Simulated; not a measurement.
Run report: CH₇BrSn, geometry relaxation (part 1 of 4)

CH₇BrSn, computed with RKS PBE0-D4/def2-TZVP.

The geometry is a transition state displaced along its imaginary mode. The reaction was set up to form Sn1–Br7 and C2–H6 and to break Sn1–C2 and H6–Br7 (atoms counted from 1 in the order of the input); sticks are drawn by distance alone. Figures and captions count atoms from 1; the log counts them from 0 in places.

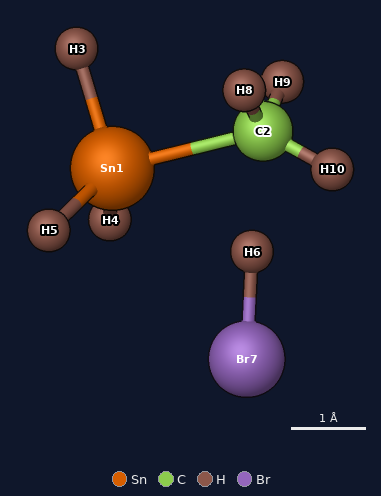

**Figure 1.** The input geometry (ball-and-stick view, seen at a tilt; atoms are numbered from 1 in the order of the input). Sticks mark near contacts.

### The input
```yaml
crystal:
  periodic: [false, false, false]
  atoms:
    - {symbol: Sn, position_ang: [-0.614053, 0.891292, -0.523162]}
    - {symbol: C, position_ang: [0.071669, -1.116578, 0.087634]}
    - {symbol: H, position_ang: [-1.853494, 0.274957, -1.513051]}
    - {symbol: H, position_ang: [-1.269219, 1.777203, 0.781169]}
    - {symbol: H, position_ang: [0.555145, 1.711722, -1.459812]}
    - {symbol: H, position_ang: [1.004574, 0.032228, 0.817020]}
    - {symbol: Br, position_ang: [1.865289, 1.007263, 1.497671]}
    - {symbol: H, position_ang: [0.273994, -1.518978, -0.904410]}
    - {symbol: H, position_ang: [-0.875763, -1.492721, 0.479167]}
    - {symbol: H, position_ang: [0.841957, -1.566288, 0.737775]}
basis:
  gaussian: {orbitals: def2-TZVP}
hamiltonian: {xc: pbe0, dispersion: d4}
relax: {f_tol: 0.005, max_steps: 200}
```

Machine: 8 threads of Oxide Virtual Turin-like, 27 GiB of memory available, shared host.

Command:
```bash
dft run in.yaml --threads 8 --pin off --events-out ev --progress --plain --max-ram 19148MiB
```

### Log
```
Functional definition: PBE0
  name "PBE0"
  cite "Adamo & Barone, J. Chem. Phys. 110, 6158 (1999) doi:10.1063/1.478522"
  cite "Perdew, Burke & Ernzerhof, Phys. Rev. Lett. 77, 3865 (1996) doi:10.1103/PhysRevLett.77.3865"
  parent pbe
  parameter a = 0.25
  parameter kappa = 0.804
  parameter beta = 0.06672455060314922
  exchange = (1 - a)*pbe_x(kappa = kappa, mu = beta*pi^2/3) + a*exact_x
  correlation = pbe_c(beta = beta)
1362 factors; their error is unknown
mean field evaluation 1: about -77012.5341 eV, gradient 4.9e1 eV
mean field evaluation 2: about -77007.9168 eV, gradient 6.0e1 eV
mean field evaluation 4: about -77018.0153 eV, gradient 2.9e0 eV
mean field evaluation 8: about -77018.0293 eV, gradient 2.7e-2 eV
mean field evaluation 16: about -77018.5321 eV, gradient 4.2e-5 eV
mean field -77018.53207988 eV, -2830.3788488996 hartree, gradient 4.2e-5 eV, S^2 0.000000; 0 other end points of the search recorded, 0 dependent functions left out
the calculation of the forces begins
reference -77018.53211598 eV, -2830.3788502260 hartree; 35, 35 occupied and 136, 136 virtual orbitals, 1362 factors
relax step   1: F+E_penalty+E_count = -77018.71203040 eV  Δ(F+E_penalty+E_count) = +0.000e0 eV  max|allowed force component| = 1.053e0 eV/Å  Δτ_max = 0.0000 Å  (26 SCF iters, accepted)
these checks for a lower state are left out or cut short: starts, cluster_reference, orbital_swaps, neighbouring_geometries, increment
1362 factors; their error is unknown
mean field -77018.85661001 eV, -2830.3907751617 hartree, gradient 1.1e-5 eV, S^2 0.000000; 0 other end points of the search recorded, 0 dependent functions left out
the calculation of the forces begins
reference -77018.85664670 eV, -2830.3907765100 hartree; 35, 35 occupied and 136, 136 virtual orbitals, 1362 factors
relax step   2: F+E_penalty+E_count = -77019.03112910 eV  Δ(F+E_penalty+E_count) = -3.191e-1 eV  max|allowed force component| = 7.275e-1 eV/Å  Δτ_max = 0.1945 Å  (29 SCF iters, accepted)
[... from here on the SCF iterations and repeated set-up lines of each step are left out, up to the last step ...]
relax step   3: F+E_penalty+E_count = -77019.14658747 eV  Δ(F+E_penalty+E_count) = -1.155e-1 eV  max|allowed force component| = 2.026e0 eV/Å  Δτ_max = 0.1754 Å  (33 SCF iters, accepted)
relax step   4: F+E_penalty+E_count = -77019.37118230 eV  Δ(F+E_penalty+E_count) = -2.246e-1 eV  max|allowed force component| = 8.608e-1 eV/Å  Δτ_max = 0.1966 Å  (29 SCF iters, accepted)
relax step   5: F+E_penalty+E_count = -77019.45686761 eV  Δ(F+E_penalty+E_count) = -8.569e-2 eV  max|allowed force component| = 3.972e-1 eV/Å  Δτ_max = 0.1933 Å  (30 SCF iters, accepted)
relax step   6: F+E_penalty+E_count = -77019.47572180 eV  Δ(F+E_penalty+E_count) = -1.885e-2 eV  max|allowed force component| = 4.731e-1 eV/Å  Δτ_max = 0.1950 Å  (28 SCF iters, accepted)
relax step   7: F+E_penalty+E_count = -77019.48239591 eV  Δ(F+E_penalty+E_count) = -6.674e-3 eV  max|allowed force component| = 2.077e-1 eV/Å  Δτ_max = 0.0734 Å  (30 SCF iters, accepted)
relax step   8: F+E_penalty+E_count = -77019.48677466 eV  Δ(F+E_penalty+E_count) = -4.379e-3 eV  max|allowed force component| = 1.333e-1 eV/Å  Δτ_max = 0.1685 Å  (29 SCF iters, accepted)
relax step   9: F+E_penalty+E_count = -77019.49305733 eV  Δ(F+E_penalty+E_count) = -6.283e-3 eV  max|allowed force component| = 1.584e-1 eV/Å  Δτ_max = 0.2000 Å  (28 SCF iters, accepted)
relax step  10: F+E_penalty+E_count = -77019.49789619 eV  Δ(F+E_penalty+E_count) = -4.839e-3 eV  max|allowed force component| = 7.820e-2 eV/Å  Δτ_max = 0.0907 Å  (30 SCF iters, accepted)
relax step  11: F+E_penalty+E_count = -77019.49894324 eV  Δ(F+E_penalty+E_count) = -1.047e-3 eV  max|allowed force component| = 4.264e-1 eV/Å  Δτ_max = 0.1948 Å  (28 SCF iters, accepted)
relax step  12: F+E_penalty+E_count = -77019.51150906 eV  Δ(F+E_penalty+E_count) = -1.257e-2 eV  max|allowed force component| = 1.743e-1 eV/Å  Δτ_max = 0.1145 Å  (30 SCF iters, accepted)
relax step  13: F+E_penalty+E_count = -77019.52140820 eV  Δ(F+E_penalty+E_count) = -9.899e-3 eV  max|allowed force component| = 3.984e-2 eV/Å  Δτ_max = 0.1998 Å  (28 SCF iters, accepted)
relax step  14: F+E_penalty+E_count = -77019.52879458 eV  Δ(F+E_penalty+E_count) = -7.386e-3 eV  max|allowed force component| = 1.165e-1 eV/Å  Δτ_max = 0.1954 Å  (28 SCF iters, accepted)
relax step  15: F+E_penalty+E_count = -77019.52970915 eV  Δ(F+E_penalty+E_count) = -9.146e-4 eV  max|allowed force component| = 6.144e-2 eV/Å  Δτ_max = 0.0176 Å  (30 SCF iters, accepted)
relax step  16: F+E_penalty+E_count = -77019.53106143 eV  Δ(F+E_penalty+E_count) = -1.352e-3 eV  max|allowed force component| = 7.499e-2 eV/Å  Δτ_max = 0.0331 Å  (28 SCF iters, accepted)
relax step  17: F+E_penalty+E_count = -77019.53422657 eV  Δ(F+E_penalty+E_count) = -3.165e-3 eV  max|allowed force component| = 1.442e-1 eV/Å  Δτ_max = 0.1389 Å  (29 SCF iters, accepted)
relax step  18: F+E_penalty+E_count = -77019.52676727 eV  Δ(F+E_penalty+E_count) = +7.459e-3 eV  max|allowed force component| = 6.462e-1 eV/Å  Δτ_max = 0.1595 Å  (29 SCF iters, rejected (line search))
relax step  19: F+E_penalty+E_count = -77019.53744036 eV  Δ(F+E_penalty+E_count) = -3.214e-3 eV  max|allowed force component| = 1.489e-2 eV/Å  Δτ_max = 0.0797 Å  (29 SCF iters, accepted)
relax step  20: F+E_penalty+E_count = -77019.53691587 eV  Δ(F+E_penalty+E_count) = +5.245e-4 eV  max|allowed force component| = 3.556e-1 eV/Å  Δτ_max = 0.0990 Å  (30 SCF iters, rejected (line search))
relax step  21: F+E_penalty+E_count = -77019.53863972 eV  Δ(F+E_penalty+E_count) = -1.199e-3 eV  max|allowed force component| = 2.062e-2 eV/Å  Δτ_max = 0.0495 Å  (28 SCF iters, accepted)
relax step  22: F+E_penalty+E_count = -77019.53974131 eV  Δ(F+E_penalty+E_count) = -1.102e-3 eV  max|allowed force component| = 7.393e-2 eV/Å  Δτ_max = 0.0489 Å  (29 SCF iters, accepted)
relax step  23: F+E_penalty+E_count = -77019.54077293 eV  Δ(F+E_penalty+E_count) = -1.032e-3 eV  max|allowed force component| = 1.878e-1 eV/Å  Δτ_max = 0.0731 Å  (29 SCF iters, accepted)
relax step  24: F+E_penalty+E_count = -77019.54133489 eV  Δ(F+E_penalty+E_count) = -5.620e-4 eV  max|allowed force component| = 3.112e-1 eV/Å  Δτ_max = 0.0942 Å  (29 SCF iters, accepted)
relax step  25: F+E_penalty+E_count = -77019.54867794 eV  Δ(F+E_penalty+E_count) = -7.343e-3 eV  max|allowed force component| = 1.705e-2 eV/Å  Δτ_max = 0.1688 Å  (28 SCF iters, accepted)
relax step  26: F+E_penalty+E_count = -77019.55091484 eV  Δ(F+E_penalty+E_count) = -2.237e-3 eV  max|allowed force component| = 1.485e-1 eV/Å  Δτ_max = 0.1013 Å  (30 SCF iters, accepted)
relax step  27: F+E_penalty+E_count = -77019.53652695 eV  Δ(F+E_penalty+E_count) = +1.439e-2 eV  max|allowed force component| = 9.242e-1 eV/Å  Δτ_max = 0.1995 Å  (29 SCF iters, rejected (line search))
relax step  28: F+E_penalty+E_count = -77019.55132115 eV  Δ(F+E_penalty+E_count) = -4.063e-4 eV  max|allowed force component| = 1.311e-1 eV/Å  Δτ_max = 0.0997 Å  (29 SCF iters, accepted)
relax step  29: F+E_penalty+E_count = -77019.55832907 eV  Δ(F+E_penalty+E_count) = -7.008e-3 eV  max|allowed force component| = 4.916e-2 eV/Å  Δτ_max = 0.1000 Å  (30 SCF iters, accepted)
relax step  30: F+E_penalty+E_count = -77019.55786466 eV  Δ(F+E_penalty+E_count) = +4.644e-4 eV  max|allowed force component| = 5.119e-1 eV/Å  Δτ_max = 0.1485 Å  (29 SCF iters, rejected (line search))
relax step  31: F+E_penalty+E_count = -77019.56163084 eV  Δ(F+E_penalty+E_count) = -3.302e-3 eV  max|allowed force component| = 1.215e-1 eV/Å  Δτ_max = 0.0738 Å  (29 SCF iters, accepted)
relax step  32: F+E_penalty+E_count = -77019.56391127 eV  Δ(F+E_penalty+E_count) = -2.280e-3 eV  max|allowed force component| = 1.864e-1 eV/Å  Δτ_max = 0.0748 Å  (30 SCF iters, accepted)
relax step  33: F+E_penalty+E_count = -77019.56595520 eV  Δ(F+E_penalty+E_count) = -2.044e-3 eV  max|allowed force component| = 2.206e-1 eV/Å  Δτ_max = 0.0975 Å  (29 SCF iters, accepted)
relax step  34: F+E_penalty+E_count = -77019.56756723 eV  Δ(F+E_penalty+E_count) = -1.612e-3 eV  max|allowed force component| = 1.603e-1 eV/Å  Δτ_max = 0.0455 Å  (29 SCF iters, accepted)
relax step  35: F+E_penalty+E_count = -77019.56558194 eV  Δ(F+E_penalty+E_count) = +1.985e-3 eV  max|allowed force component| = 1.515e-1 eV/Å  Δτ_max = 0.1282 Å  (29 SCF iters, rejected (line search))
relax step  36: F+E_penalty+E_count = -77019.56975239 eV  Δ(F+E_penalty+E_count) = -2.185e-3 eV  max|allowed force component| = 1.531e-2 eV/Å  Δτ_max = 0.0619 Å  (29 SCF iters, accepted)
relax step  37: F+E_penalty+E_count = -77019.57073072 eV  Δ(F+E_penalty+E_count) = -9.783e-4 eV  max|allowed force component| = 6.084e-2 eV/Å  Δτ_max = 0.0975 Å  (29 SCF iters, accepted)
relax step  38: F+E_penalty+E_count = -77019.57054332 eV  Δ(F+E_penalty+E_count) = +1.874e-4 eV  max|allowed force component| = 1.525e-1 eV/Å  Δτ_max = 0.0758 Å  (29 SCF iters, rejected (line search))
relax step  39: F+E_penalty+E_count = -77019.57172958 eV  Δ(F+E_penalty+E_count) = -9.989e-4 eV  max|allowed force component| = 4.403e-2 eV/Å  Δτ_max = 0.0370 Å  (28 SCF iters, accepted)
relax step  40: F+E_penalty+E_count = -77019.57203703 eV  Δ(F+E_penalty+E_count) = -3.074e-4 eV  max|allowed force component| = 5.212e-2 eV/Å  Δτ_max = 0.0348 Å  (29 SCF iters, accepted)
relax step  41: F+E_penalty+E_count = -77019.57238487 eV  Δ(F+E_penalty+E_count) = -3.478e-4 eV  max|allowed force component| = 8.304e-2 eV/Å  Δτ_max = 0.0618 Å  (28 SCF iters, accepted)
relax step  42: F+E_penalty+E_count = -77019.57269480 eV  Δ(F+E_penalty+E_count) = -3.099e-4 eV  max|allowed force component| = 7.381e-2 eV/Å  Δτ_max = 0.0279 Å  (29 SCF iters, accepted)
relax step  43: F+E_penalty+E_count = -77019.57329249 eV  Δ(F+E_penalty+E_count) = -5.977e-4 eV  max|allowed force component| = 5.505e-2 eV/Å  Δτ_max = 0.0587 Å  (29 SCF iters, accepted)
relax step  44: F+E_penalty+E_count = -77019.57359064 eV  Δ(F+E_penalty+E_count) = -2.981e-4 eV  max|allowed force component| = 7.024e-2 eV/Å  Δτ_max = 0.0460 Å  (29 SCF iters, accepted)
relax step  45: F+E_penalty+E_count = -77019.57353194 eV  Δ(F+E_penalty+E_count) = +5.870e-5 eV  max|allowed force component| = 1.094e-1 eV/Å  Δτ_max = 0.0893 Å  (30 SCF iters, rejected (line search))
relax step  46: F+E_penalty+E_count = -77019.57412064 eV  Δ(F+E_penalty+E_count) = -5.300e-4 eV  max|allowed force component| = 5.480e-2 eV/Å  Δτ_max = 0.0445 Å  (29 SCF iters, accepted)
relax step  47: F+E_penalty+E_count = -77019.57429810 eV  Δ(F+E_penalty+E_count) = -1.775e-4 eV  max|allowed force component| = 4.704e-2 eV/Å  Δτ_max = 0.0980 Å  (30 SCF iters, accepted)
relax step  48: F+E_penalty+E_count = -77019.57461867 eV  Δ(F+E_penalty+E_count) = -3.206e-4 eV  max|allowed force component| = 5.984e-2 eV/Å  Δτ_max = 0.0490 Å  (30 SCF iters, accepted)
relax step  49: F+E_penalty+E_count = -77019.57486655 eV  Δ(F+E_penalty+E_count) = -2.479e-4 eV  max|allowed force component| = 3.013e-2 eV/Å  Δτ_max = 0.0167 Å  (31 SCF iters, accepted)
relax step  50: F+E_penalty+E_count = -77019.57513794 eV  Δ(F+E_penalty+E_count) = -2.714e-4 eV  max|allowed force component| = 1.798e-2 eV/Å  Δτ_max = 0.0229 Å  (29 SCF iters, accepted)
relax step  51: F+E_penalty+E_count = -77019.57531699 eV  Δ(F+E_penalty+E_count) = -1.790e-4 eV  max|allowed force component| = 3.054e-2 eV/Å  Δτ_max = 0.0445 Å  (30 SCF iters, accepted)
relax step  52: F+E_penalty+E_count = -77019.57512429 eV  Δ(F+E_penalty+E_count) = +1.927e-4 eV  max|allowed force component| = 1.006e-1 eV/Å  Δτ_max = 0.1197 Å  (29 SCF iters, rejected (line search))
relax step  53: F+E_penalty+E_count = -77019.57555144 eV  Δ(F+E_penalty+E_count) = -2.345e-4 eV  max|allowed force component| = 2.803e-2 eV/Å  Δτ_max = 0.0584 Å  (28 SCF iters, accepted)
relax step  54: F+E_penalty+E_count = -77019.57561934 eV  Δ(F+E_penalty+E_count) = -6.790e-5 eV  max|allowed force component| = 5.368e-2 eV/Å  Δτ_max = 0.0563 Å  (28 SCF iters, accepted)
relax step  55: F+E_penalty+E_count = -77019.57575909 eV  Δ(F+E_penalty+E_count) = -1.397e-4 eV  max|allowed force component| = 3.658e-2 eV/Å  Δτ_max = 0.0024 Å  (32 SCF iters, accepted)
relax step  56: F+E_penalty+E_count = -77019.57590614 eV  Δ(F+E_penalty+E_count) = -1.470e-4 eV  max|allowed force component| = 1.050e-3 eV/Å  Δτ_max = 0.0125 Å  (30 SCF iters, accepted)
relax step  57: F+E_penalty+E_count = -77019.57604016 eV  Δ(F+E_penalty+E_count) = -1.340e-4 eV  max|allowed force component| = 1.881e-2 eV/Å  Δτ_max = 0.0424 Å  (30 SCF iters, accepted)
relax step  58: F+E_penalty+E_count = -77019.57245613 eV  Δ(F+E_penalty+E_count) = +3.584e-3 eV  max|allowed force component| = 1.896e-1 eV/Å  Δτ_max = 0.1950 Å  (28 SCF iters, rejected (line search))
relax step  59: F+E_penalty+E_count = -77019.57402792 eV  Δ(F+E_penalty+E_count) = +2.012e-3 eV  max|allowed force component| = 9.637e-2 eV/Å  Δτ_max = 0.0380 Å  (29 SCF iters, rejected (line search))
relax step  60: F+E_penalty+E_count = -77019.57609746 eV  Δ(F+E_penalty+E_count) = -5.730e-5 eV  max|allowed force component| = 8.886e-4 eV/Å  Δτ_max = 0.0117 Å  (30 SCF iters, accepted)
relax step  61: F+E_penalty+E_count = -77019.57624730 eV  Δ(F+E_penalty+E_count) = -1.498e-4 eV  max|allowed force component| = 1.199e-2 eV/Å  Δτ_max = 0.0571 Å  (28 SCF iters, accepted)
relax step  62: F+E_penalty+E_count = -77019.57624511 eV  Δ(F+E_penalty+E_count) = +2.196e-6 eV  max|allowed force component| = 4.482e-2 eV/Å  Δτ_max = 0.0548 Å  (28 SCF iters, rejected (line search))
relax step  63: F+E_penalty+E_count = -77019.57630986 eV  Δ(F+E_penalty+E_count) = -6.256e-5 eV  max|allowed force component| = 1.965e-2 eV/Å  Δτ_max = 0.0269 Å  (29 SCF iters, accepted)
relax step  64: F+E_penalty+E_count = -77019.57634350 eV  Δ(F+E_penalty+E_count) = -3.363e-5 eV  max|allowed force component| = 3.204e-2 eV/Å  Δτ_max = 0.0317 Å  (30 SCF iters, accepted)
relax step  65: F+E_penalty+E_count = -77019.57637343 eV  Δ(F+E_penalty+E_count) = -2.993e-5 eV  max|allowed force component| = 2.884e-2 eV/Å  Δτ_max = 0.0052 Å  (30 SCF iters, accepted)
relax step  66: F+E_penalty+E_count = -77019.57636818 eV  Δ(F+E_penalty+E_count) = +5.247e-6 eV  max|allowed force component| = 1.824e-2 eV/Å  Δτ_max = 0.0514 Å  (28 SCF iters, rejected (line search))
relax step  67: F+E_penalty+E_count = -77019.57644828 eV  Δ(F+E_penalty+E_count) = -7.485e-5 eV  max|allowed force component| = 9.063e-3 eV/Å  Δτ_max = 0.0251 Å  (29 SCF iters, accepted)
relax step  68: F+E_penalty+E_count = -77019.57642804 eV  Δ(F+E_penalty+E_count) = +2.025e-5 eV  max|allowed force component| = 2.401e-2 eV/Å  Δτ_max = 0.0781 Å  (30 SCF iters, rejected (line search))
relax step  69: F+E_penalty+E_count = -77019.57650535 eV  Δ(F+E_penalty+E_count) = -5.707e-5 eV  max|allowed force component| = 1.158e-2 eV/Å  Δτ_max = 0.0389 Å  (29 SCF iters, accepted)
relax step  70: F+E_penalty+E_count = -77019.57651115 eV  Δ(F+E_penalty+E_count) = -5.797e-6 eV  max|allowed force component| = 2.201e-2 eV/Å  Δτ_max = 0.0410 Å  (29 SCF iters, accepted)
relax step  71: F+E_penalty+E_count = -77019.57653970 eV  Δ(F+E_penalty+E_count) = -2.855e-5 eV  max|allowed force component| = 2.236e-2 eV/Å  Δτ_max = 0.0406 Å  (28 SCF iters, accepted)
relax step  72: F+E_penalty+E_count = -77019.57661267 eV  Δ(F+E_penalty+E_count) = -7.297e-5 eV  max|allowed force component| = 1.294e-2 eV/Å  Δτ_max = 0.0104 Å  (31 SCF iters, accepted)
relax step  73: F+E_penalty+E_count = -77019.57662061 eV  Δ(F+E_penalty+E_count) = -7.944e-6 eV  max|allowed force component| = 9.238e-3 eV/Å  Δτ_max = 0.0022 Å  (30 SCF iters, accepted)
relax step  74: F+E_penalty+E_count = -77019.57662534 eV  Δ(F+E_penalty+E_count) = -4.725e-6 eV  max|allowed force component| = 7.837e-3 eV/Å  Δτ_max = 0.0049 Å  (30 SCF iters, accepted)
relax step  75: F+E_penalty+E_count = -77019.57663629 eV  Δ(F+E_penalty+E_count) = -1.095e-5 eV  max|allowed force component| = 5.471e-3 eV/Å  Δτ_max = 0.0213 Å  (30 SCF iters, accepted)
relax step  76: F+E_penalty+E_count = -77019.57663898 eV  Δ(F+E_penalty+E_count) = -2.689e-6 eV  max|allowed force component| = 6.692e-3 eV/Å  Δτ_max = 0.0077 Å  (30 SCF iters, accepted)
relax step  77: F+E_penalty+E_count = -77019.57664178 eV  Δ(F+E_penalty+E_count) = -2.798e-6 eV  max|allowed force component| = 6.535e-3 eV/Å  Δτ_max = 0.0092 Å  (30 SCF iters, accepted)
relax step  78: F+E_penalty+E_count = -77019.57664339 eV  Δ(F+E_penalty+E_count) = -1.615e-6 eV  max|allowed force component| = 5.129e-3 eV/Å  Δτ_max = 0.0062 Å  (30 SCF iters, accepted)
these checks for a lower state are left out or cut short: starts, cluster_reference, orbital_swaps, neighbouring_geometries, increment
1362 factors; their error is unknown
mean field -77019.42810986 eV, -2830.4117773939 hartree, gradient 2.2e-5 eV, S^2 0.000000; 0 other end points of the search recorded, 0 dependent functions left out
the calculation of the forces begins
reference -77019.42814885 eV, -2830.4117788270 hartree; 35, 35 occupied and 136, 136 virtual orbitals, 1362 factors
relax step  79: F+E_penalty+E_count = -77019.57664470 eV  Δ(F+E_penalty+E_count) = -1.313e-6 eV  max|allowed force component| = 1.531e-3 eV/Å  Δτ_max = 0.0086 Å  (30 SCF iters, accepted)
1362 factors; their error is unknown
mean field evaluation 576: about -77018.9184 eV, gradient 2.7e-1 eV
```

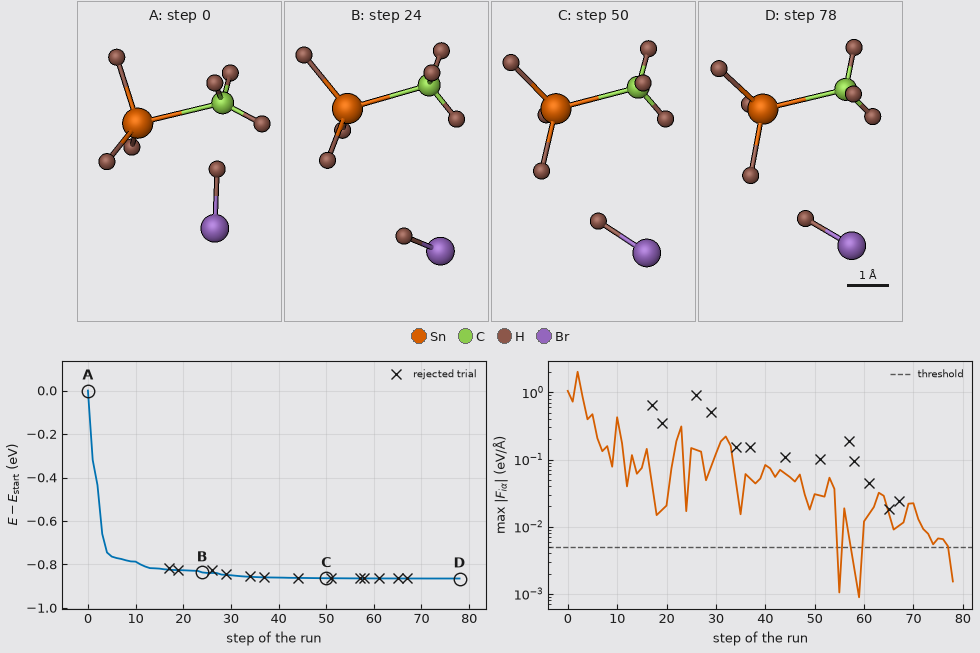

**Figure 2.** Frames of the relaxation (ball-and-stick view, seen at a tilt) above the curves, on which the letters mark them (the first geometry is step 0 here and step 1 in the log).

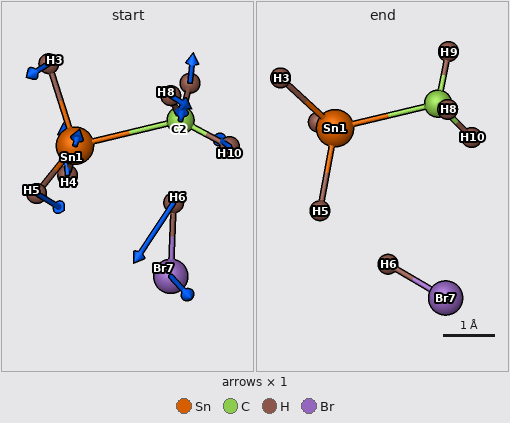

**Figure 3.** Before (left) and after (right) the relaxation, at one scale (ball-and-stick view, seen at a tilt). The blue arrows give the displacements, at true length. The energy falls by 0.865 eV in 78 geometry steps. Largest force component: 1.1 eV/Å at the start, 0.0015 eV/Å at the end. The line search rejected the trial steps at points 17, 19, 26, 29, 34, 37, 44, 51 and more (counted from 0) and went back. The largest move after the best rigid fit is that of H6, 1.63 Å. Largest moves by element: H 1.63 Å, Br 1.60 Å, C 0.46 Å, Sn 0.42 Å. Among the contacts that change: Sn1–C2 2.208 → 2.135 Å, H6–Br7 1.468 → 1.431 Å, Sn1–H5 1.708 → 1.722 Å, C2–H10 1.104 → 1.090 Å. Among the angles that change: Sn1–C2–H10 138.6° → 109.8°, C2–Sn1–H3 93.3° → 111.4°, Sn1–C2–H8 98.1° → 109.8°. (Atoms are counted from 1 in the order of the input.)

The PBE0-D4/def2-TZVP run behind this (10 atoms in its input) needed 3.3 min on 8 threads of virtual AMD Turin. The machine was shared with other jobs. The program was a development build.
